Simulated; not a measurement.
# Monolayer Fe3Se4: surface electronic structure, part 2 of 4

Wanted: the bands by layer, the work function or ionisation potential, and valence spectra of monolayer Fe3Se4.

DFT, LDA, plane-wave PAW, default files, scalar-relativistic.

So far. Step 2 (The crystal that the slab is cut from): This run is spin-polarised, with a net moment of 5.15 μB a cell. At the Fermi level the DOS is 6.21 states/eV a cell, and on the broadened curves Fe 3d holds 81 % of the total there.

## 3. Relaxation

System of this step: Fe3Se4. The cell holds 7 atoms: 4 Se and 3 Fe. Its edges and angles: a = 3.511 Å, b = 3.511 Å, c = 23.441 Å, α = 90.0°, β = 90.0°, γ = 120.0°. It derives from Fe3Se4. How the cell was made: sheets cut from a layered crystal; 1 sheet. Regions: L1, 1 atom (1 Se); L2, 1 atom (1 Fe); L3, 1 atom (1 Se); mid, 1 atom (1 Fe); rest, 3 atoms (2 Se and 1 Fe). Vacuum lies along c.

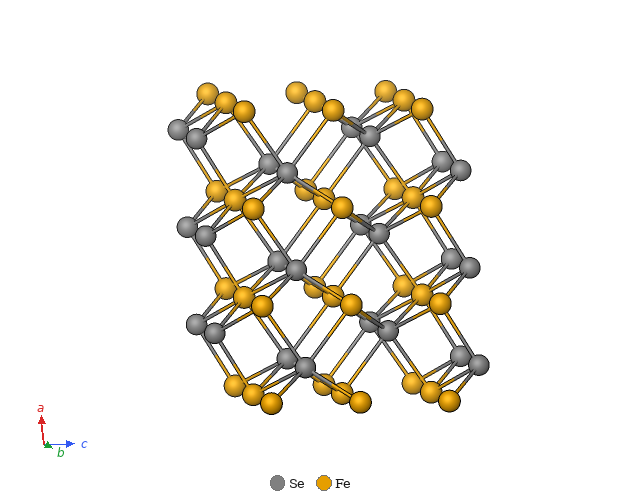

The cell of this step (selenium grey, iron orange). 3×2×1 cells are drawn. Some periodic images of atoms are drawn too.

Levels and vacuum steps follow bond lengths, so the atoms are relaxed first. A dispersion term is on. Its parameters are those fitted for PBE, a rough choice beside LDA, which binds strongly by itself.

input.yaml reads:

```yaml
crystal:
  lattice:
    - [3.511447851, 0.0, 0.0]
    - [-1.755723925, 3.041003043, 0.0]
    - [0.0, 0.0, 23.4405752589]
  atoms:
    - { symbol: Se, position: [0.333333333, 0.666666667, 0.680041982] }
    - { symbol: Fe, position: [0.0, 0.0, 0.625654532], spin: 3.0 }
    - { symbol: Se, position: [0.666666667, 0.333333333, 0.56481027] }
    - { symbol: Fe, position: [0.0, 0.0, 0.5], spin: 3.0 }
    - { symbol: Se, position: [0.333333333, 0.666666667, 0.43518973] }
    - { symbol: Fe, position: [0.0, 0.0, 0.374345468], spin: 3.0 }
    - { symbol: Se, position: [0.666666667, 0.333333333, 0.319958018] }
magnetization:
  spin_polarized: true
kpoints:
  mp_grid: { grid: [12, 12, 1] }
scf:
  occupations: { method: fermi_dirac, width: 0.05 }
  n_extra_bands: 8
hamiltonian:
  xc: lda
  pseudopotentials: { kind: paw }
  dispersion: d3bj
output:
  forces: true
  write_potential: true
  volumetric_format: []
relax:
  f_tol: 0.03
  max_steps: 45
```

Command:

```console
$ dft run input.yaml --threads 4 --pin off --max-ram 14336MiB --backend cpu --events-out ev --progress --plain --runs-dir out
```

Numbers of over 12 decimals in the logs are rounded to 6 here.

What it wrote:

```text
[...]
Warning: the engine holds no damping parameters fitted to this dispersion correction and functional, so the run takes those fitted to pbe (hamiltonian.dispersion, under Limitations)
[...]
Crystal: 7 atoms, lattice volume = 250.306 Å³
Basis set: ecut = 420 eV, 4861 PW (Γ)
Bands: 64, of which v1, the nominal top of the filled ones, is band 56 counted from 1 (55 counted from 0)
Symmetry: 12 space group operations
[...]
k-points: 19 of 144
[...]
Starting moments: Σ|m| = 9 μB on 3 of 7 sites
[...]
iter 1 solved again at ethr=1.45e-3 eV; its pass at ethr=3.10e-3 eV (dr2=1.62e0 eV) is discarded
SCF iter   1: F=—  HF=-34793.254021 eV  |F-HF|=—  |Δ(HF+E_count)|=         —  Δρ=1.52e-2 (↑1.44e-2 ↓1.52e-2)  dr2=1.64e0  dr2_m=1.28e-1  M=8.545 μB ∫|m|=8.625 μB  β_m=0.30  ethr=1.45e-3  ⟨swp⟩=1.0  Hψ=14059  notcnv=0
[...]
spin=Collinear: LDOS preconditioning applied to the charge; magnetization (m = ρ↑ − ρ↓) channel mixes plain (no charge-response kernel on spin).
SCF iter   2: F=—  HF=-34794.441070 eV  |F-HF|=—  |Δ(HF+E_count)|=    1.19e0  Δρ=1.43e-2 (↑1.43e-2 ↓1.16e-2)  dr2=1.16e0  dr2_m=9.18e-2  M=8.304 μB ∫|m|=8.416 μB  β_m=0.42  ethr=1.45e-3  ⟨swp⟩=2.6  Hψ=3440  notcnv=0
[...]
SCF iter  19: F=-34796.002197 eV  HF=-34796.002197 eV  |F-HF|=2.53e-9  |Δ(HF+E_count)|=  7.28e-10  Δρ=7.30e-7 (↑1.97e-7 ↓7.30e-7)  dr2=2.58e-9  dr2_m=4.33e-10  M=5.332 μB ∫|m|=5.533 μB  ethr=4.48e-11  ⟨swp⟩=5.7  Hψ=12902  notcnv=0
SCF 1 converged in 19 iterations: F = -34796.002197 eV  dr2 = 2.58e-9
[...]
relax step   1: F+E_penalty+E_count = -34796.00219689 eV  Δ(F+E_penalty+E_count) = +0.000e0 eV  max|allowed force component| = 8.687e-1 eV/Å  Δτ_max = 0.0000 Å  (19 SCF iters, dr2 threshold 2.25e-5 eV, accepted)
[...]
Starting moments: Σ|m| = 9 μB on 3 of 7 sites; this step starts from the density that it was given
[...]
SCF iter   9: F=-34796.340444 eV  HF=-34796.340469 eV  |F-HF|=2.48e-5  |Δ(HF+E_count)|=   1.82e-7  Δρ=6.13e-5 (↑6.13e-5 ↓5.08e-5)  dr2=2.39e-5  dr2_m=5.52e-7  M=4.009 μB ∫|m|=4.243 μB  ethr=9.44e-9  ⟨swp⟩=10.2  Hψ=22366  notcnv=0
SCF 2 converged in 9 iterations: F = -34796.340444 eV  dr2 = 2.39e-5
[...]
relax step   2: F+E_penalty+E_count = -34796.34044437 eV  Δ(F+E_penalty+E_count) = -3.382e-1 eV  max|allowed force component| = 4.797e-1 eV/Å  Δτ_max = 0.1964 Å  (9 SCF iters, dr2 threshold 4.72e-5 eV, accepted)
SCF iter   1: F=—  HF=-34796.165653 eV  |F-HF|=—  |Δ(HF+E_count)|=         —  Δρ=3.94e-2 (↑3.94e-2 ↓3.36e-2)  dr2=4.00e-1  dr2_m=2.87e0  M=2.606 μB ∫|m|=2.857 μB  β_m=0.30  ethr=2.69e-3  ⟨swp⟩=6.5  Hψ=8281  notcnv=0
[...]
SCF iter  13: F=-34796.730507 eV  HF=-34796.730507 eV  |F-HF|=1.05e-7  |Δ(HF+E_count)|=   4.66e-7  Δρ=4.58e-6 (↑4.58e-6 ↓4.48e-6)  dr2=1.90e-7  dr2_m=7.20e-9  M=0.269 μB ∫|m|=0.521 μB  ethr=1.28e-8  ⟨swp⟩=10.9  Hψ=20145  notcnv=0
SCF 3 converged in 13 iterations: F = -34796.730507 eV  dr2 = 1.90e-7
  Residual-converged pass: ⟨swp⟩=1.0  Hψ=2585  notcnv=0  max |occ|·‖R‖ = 7.1e-9 eV (tolerance 1.0e-8 eV)  dr2=1.90e-7  dr2_m=7.20e-9  dr2_onsite=5.77e-8  max |Δocc| = 2.6e-11
[...]
relax step   3: F+E_penalty+E_count = -34796.73050721 eV  Δ(F+E_penalty+E_count) = -3.901e-1 eV  max|allowed force component| = 7.828e-1 eV/Å  Δτ_max = 0.1956 Å  (13 SCF iters, dr2 threshold 1.44e-5 eV, accepted)
[...]
relax step   4: F+E_penalty+E_count = -34796.97239219 eV  Δ(F+E_penalty+E_count) = -2.419e-1 eV  max|allowed force component| = 7.454e-1 eV/Å  Δτ_max = 0.1948 Å  (9 SCF iters, dr2 threshold 1.00e-4 eV, accepted)
[...]
relax step   5: F+E_penalty+E_count = -34797.01099437 eV  Δ(F+E_penalty+E_count) = -3.860e-2 eV  max|allowed force component| = 3.075e-1 eV/Å  Δτ_max = 0.0446 Å  (6 SCF iters, dr2 threshold 1.00e-4 eV, accepted)
[...]
relax step   6: F+E_penalty+E_count = -34797.02432265 eV  Δ(F+E_penalty+E_count) = -1.333e-2 eV  max|allowed force component| = 8.085e-2 eV/Å  Δτ_max = 0.0188 Å  (7 SCF iters, dr2 threshold 1.61e-5 eV, accepted)
SCF iter   1: F=—  HF=-34797.021855 eV  |F-HF|=—  |Δ(HF+E_count)|=         —  Δρ=2.27e-3 (↑2.27e-3 ↓2.01e-3)  dr2=1.14e-3  dr2_m=9.87e-3  M=-0.001 μB ∫|m|=0.008 μB  β_m=0.65  ethr=5.79e-6  ⟨swp⟩=3.0  Hψ=6173  notcnv=0  defer=30
[...]
SCF iter  10: F=-34797.025377 eV  HF=-34797.025377 eV  |F-HF|=4.37e-10  |Δ(HF+E_count)|=  3.64e-11  Δρ=2.41e-7 (↑2.41e-7 ↓1.91e-7)  dr2=4.67e-10  dr2_m=1.08e-11  M=-0.000 μB ∫|m|=0.000 μB  ethr=2.84e-12  ⟨swp⟩=6.6  Hψ=14657  notcnv=0
[...]
SCF 7 converged in 10 iterations: F = -34797.025377 eV  dr2 = 4.67e-10
relax step   7: F+E_penalty+E_count = -34797.02537698 eV  Δ(F+E_penalty+E_count) = -1.054e-3 eV  max|allowed force component| = 2.573e-2 eV/Å  Δτ_max = 0.0082 Å  (10 SCF iters, accepted)
NSCF: frozen V_eff on 19 k-points
the band table was solved once a step of the walk had ended and its energy, with any forces and stress, was formed, with the checks that follow a solve (11321 applications of the Hamiltonian). They found nothing against the state; the energy, forces and stress were not computed again (output.eigenvalues in the input reference)
WARN: The output density's exchange-correlation potential varies sharply where the density is thin. Do not read a vacuum level from v_tot or v_xc, or from such a field of the output density. On a cell that repeats whose density bears no net charge and no dipole along the vacuum's axis use v_es (v_loc + v_h of the components); under efield.dipole_correction with no amplitude use v_es + v_field, which holds any externa [...]
SCF converged after 10 iterations
Magnetization: -0.0000 μB (56.0000 up, 56.0000 down)
Absolute magnetization: 0.0000 μB (∫|ρ↑−ρ↓|, with the PAW one-centre terms)
[...]
Per-site moments (μB) at R_I (Å): [(3.139777573371882e-8, 0.977538), (-5.059685046660299e-6, 0.976969), (1.5438619348672402e-8, 0.971775), (4.703511206862716e-6, 0.971775), (1.5438619466338464e-8, 0.971775), (-5.059685046701562e-6, 0.976969), (3.1397775717986504e-8, 0.977538)]
Free energy (F): -34797.025377 eV
[...]
Internal energy: -34796.987137 eV  (E = F + TS)
E sigma→0 (E₀):  -34797.006257 eV
Entropy (-TS):   -0.038240 eV (-5.463 meV/atom)
Fermi energy:    2.943322 eV
[...]
--- Forces (eV/Å), atoms counted from 1 ---
  atom   1  Se    -0.00000000     0.00000000    -0.01563621
  atom   2  Fe     0.00000000    -0.00000000     0.00520693
  atom   3  Se    -0.00000000     0.00000000     0.02573136
  atom   4  Fe     0.00000000    -0.00000000     0.00000000
  atom   5  Se     0.00000000    -0.00000000    -0.02573136
  atom   6  Fe    -0.00000000     0.00000000    -0.00520693
  atom   7  Se     0.00000000    -0.00000000     0.01563621
  max |Σ_I F_I| component: 6.94e-18 eV/Å
--- Band table (eV; the first three rows and the last of 38) ---
  k-point 0 ↑: bands = [... 52 lower, 2.4656, 2.5070, 2.5070, 2.9388, 4.0484, 4.3111, 4.3111, 5.5558, ... 4 higher]
  k-point 1 ↑: bands = [... 52 lower, 2.4420, 2.5709, 2.6433, 3.2395, 3.9960, 4.0796, 4.2727, 5.1712, ... 4 higher]
  k-point 2 ↑: bands = [... 52 lower, 2.5851, 2.6362, 2.7489, 3.4157, 3.8977, 4.0574, 4.1365, 4.5332, ... 4 higher]
  k-point 18 ↓: bands = [... 52 lower, 2.4925, 2.5360, 2.5360, 2.9314, 2.9314, 3.1770, 3.1770, 4.1243, ... 4 higher]
--- Relaxed structure (7 steps of the walk, 7 accepted, 0 SCFs on fresh bases) ---
  F+E_penalty+E_count = -34797.02537698 eV   max|allowed force component| = 2.573e-2 eV/Å
  atoms:
    - { symbol: Se, position: [0.333333, 0.666667, 0.655776] }
    - { symbol: Fe, position: [-1.2681864413725105e-17, -6.340932206862548e-18, 0.603426] }
    - { symbol: Se, position: [0.666667, 0.333333, 0.551190] }
    - { symbol: Fe, position: [0, 0, 0.5] }
    - { symbol: Se, position: [0.333333, 0.666667, 0.448810] }
    - { symbol: Fe, position: [1.2681864413725105e-17, 6.340932206862548e-18, 0.396574] }
    - { symbol: Se, position: [0.666667, 0.333333, 0.344224] }
```

It took 1.7 min on 4 threads of Intel Xeon at 2.70GHz, shared host; peak memory 1 GiB; 6.3 min of CPU time.

Step by step:

```tsv
step	energy less that of the first step (eV)	largest force component (eV/Å)
1	0.0000	0.8687
2	-0.3382	0.4797
3	-0.7283	0.7828
4	-0.9702	0.7454
5	-1.0088	0.3075
6	-1.0221	0.0808
7	-1.0232	0.0257
```

The run keeps the 12 symmetry operations that it works with, so distortions that break them were not tested.

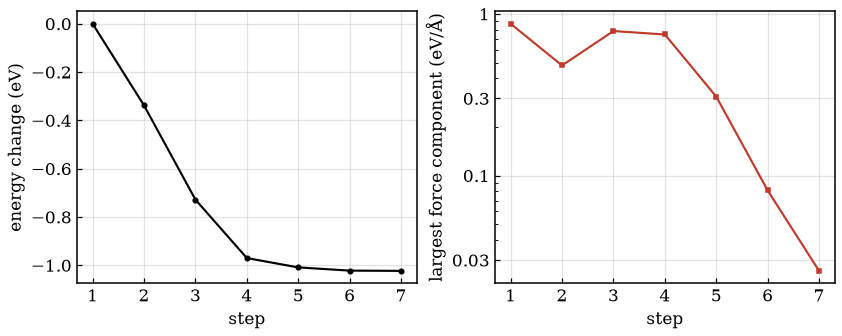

Energy and largest force along the relaxation.

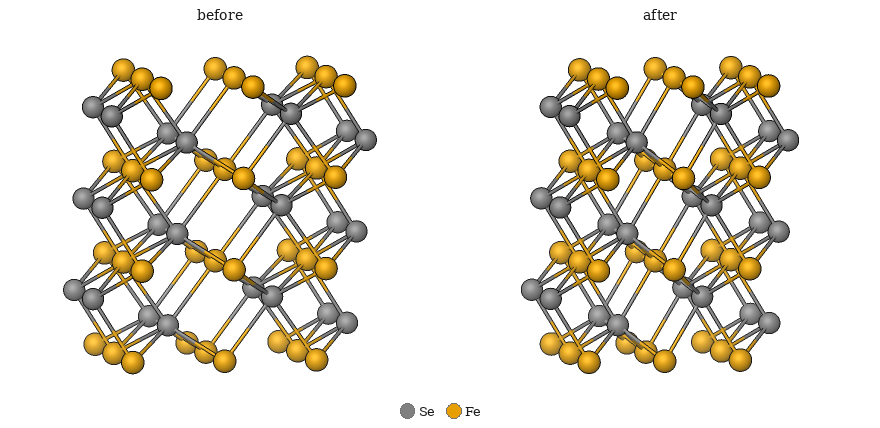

Before and after, at one scale.

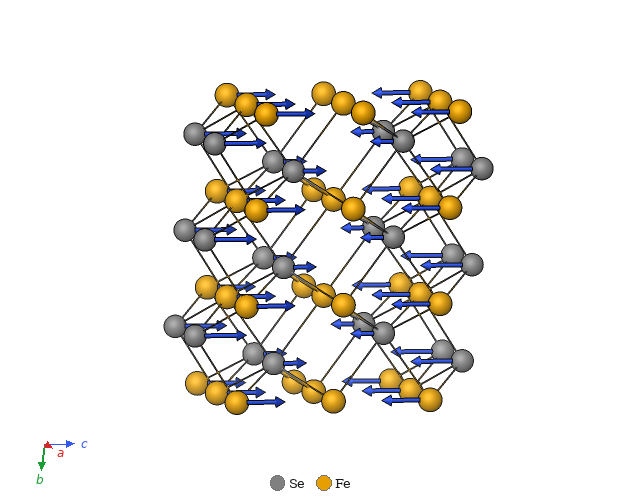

Displacements in the relaxation, exaggerated; the longest in the cell stands for 0.57 Å. 2×3×1 cells are drawn. Some periodic images of atoms are drawn too.

The atoms that moved most (Å):

```tsv
atom	dx	dy	dz	length
Se1	0.000	0.000	-0.569	0.569
Se7	0.000	0.000	0.569	0.569
Fe6	0.000	0.000	0.521	0.521
Fe2	0.000	0.000	-0.521	0.521
Se5	0.000	0.000	0.319	0.319
Se3	0.000	0.000	-0.319	0.319
```

The relaxed structure:

```cif
data_structure
_symmetry_space_group_name_H-M 'P 1'
_symmetry_Int_Tables_number 1
_cell_length_a 3.5114
_cell_length_b 3.5114
_cell_length_c 23.4406
_cell_angle_alpha 90.000
_cell_angle_beta 90.000
_cell_angle_gamma 120.000
_cell_volume 250.31
loop_
_atom_site_label
_atom_site_type_symbol
_atom_site_fract_x
_atom_site_fract_y
_atom_site_fract_z
_atom_site_occupancy
Se1 Se 0.33333 0.66667 0.65578 1
Fe2 Fe 0.00000 0.00000 0.60343 1
Se3 Se 0.66667 0.33333 0.55119 1
Fe4 Fe 0.00000 0.00000 0.50000 1
Se5 Se 0.33333 0.66667 0.44881 1
Fe6 Fe 0.00000 0.00000 0.39657 1
Se7 Se 0.66667 0.33333 0.34422 1
```

Numbers from this step:

```
free energy               : -34797.0254 eV
energy at zero smearing   : -34797.0063 eV
smearing term TS          : 0.03824 eV
Fermi energy              : 2.943 eV
work function, upper face : 5.574 eV
work function, lower face : 5.574 eV
```

Moves this large partly reflect the lattice, which isn't this functional's own: the parent crystal stands at -9.3 GPa.

(Part 2 of 4 ends here.)

[Logs are printed without paths, hosts, clocks, repeated set-up lines and the standing remarks that a program may print on its own settings, such as how far it seeks lower states.]

[Hosts, paths, dates, database ids (printed as entryN), source tags and the programs' standing remarks are cut or masked in the printed files.]

[Maps of the electrostatic potential energy from the program leave out the sawtooth potential of an applied field or a dipole correction, so their vacuum need not be flat; work functions include it.]
